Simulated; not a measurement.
# Where a muon stops in LiF, and what it shows

A positive muon was put into LiF as a hydrogen nucleus and the atoms around it relaxed (PBE, 27 atoms, positive charge). The curve is the spin polarisation of such muons in a powder without a field. Only the two nearest nuclei were taken into account, and all of them at rest. The muon's own zero-point motion, large for so light a particle, is left out.

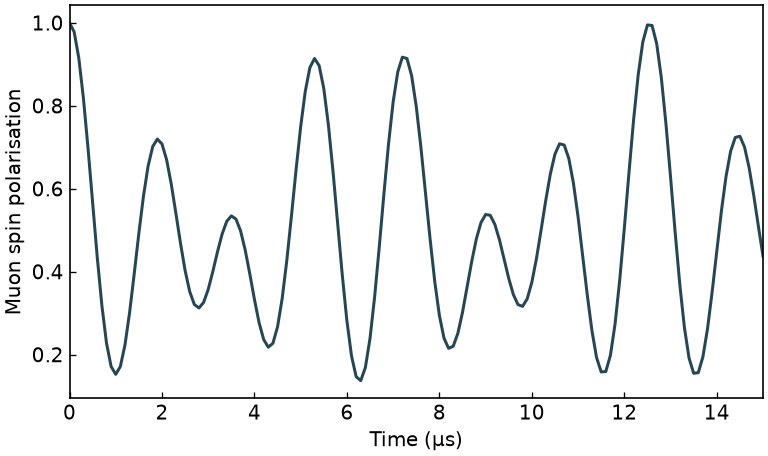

The relaxed muon sits 1.15 Å from two ¹⁹F nuclei. This is the F–µ–F state, in which the muon draws two fluoride ions towards itself. The polarisation falls to 0.15 at 1.0 µs and then oscillates. How fast it does so depends on 1/r³, through a dipolar frequency of 0.235 MHz for the nearest nucleus. The muon was started from two positions. Both led to the same energy to within 3 meV.

Unless a measurement is named, the values are calculated.

Measured cost of the runs behind these results (relaxation of atoms and fields at the nuclei, PBE, Li13HF13, 27 atoms, charge +1, k-mesh 2×2×2, cutoff 420 eV): 2 runs, 6.1 to 14 s each, on 4 threads of Intel Xeon 6975P-C (Granite Rapids), shared host.
